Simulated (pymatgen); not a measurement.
# Diffraction lines of HoSb

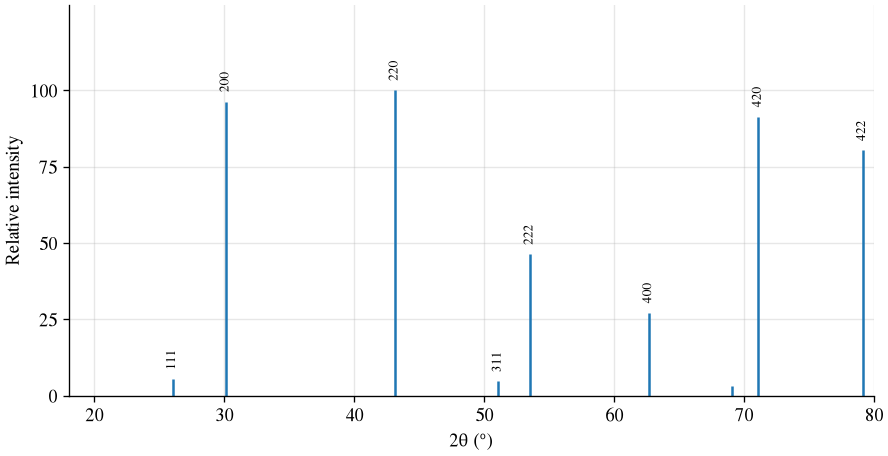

HoSb (space group Fm3̄m, No. 225), with a = 6.130 Å. What is shown is a simulation from the crystal structure: neutrons of 1.594 Å, from 0° to 80°, kinematic theory, the atoms at rest. Lines under 0.5 % of the strongest are left out.

The strongest line is (220) at 2θ = 43.15°, which by Bragg's law belongs to a spacing of 2.167 Å. The next strongest, (200) at 30.14°, reaches 96 % of it. Six lines reach a fifth of the strongest: (200), (220), (222), (400), (420) and (422). Mixed indices such as (100) or (110) don't occur, because the cell is face-centred.

| 2θ (°) | d (Å) | hkl | planes | relative intensity |
| --- | --- | --- | --- | --- |
| 26.03 | 3.539 | 111 | 8 | 5 |
| 30.14 | 3.065 | 200 | 6 | 96 |
| 43.15 | 2.167 | 220 | 12 | 100 |
| 51.09 | 1.848 | 311 | 24 | 5 |
| 53.54 | 1.770 | 222 | 8 | 46 |
| 62.67 | 1.532 | 400 | 6 | 27 |
| 69.05 | 1.406 | 331 | 24 | 3 |
| 71.11 | 1.371 | 420 | 24 | 91 |
| 79.13 | 1.251 | 422 | 24 | 80 |

Measured cost: 1.9 s on 1 thread of Arm Neoverse V1, shared host (pymatgen, neutron powder pattern, HoSb).
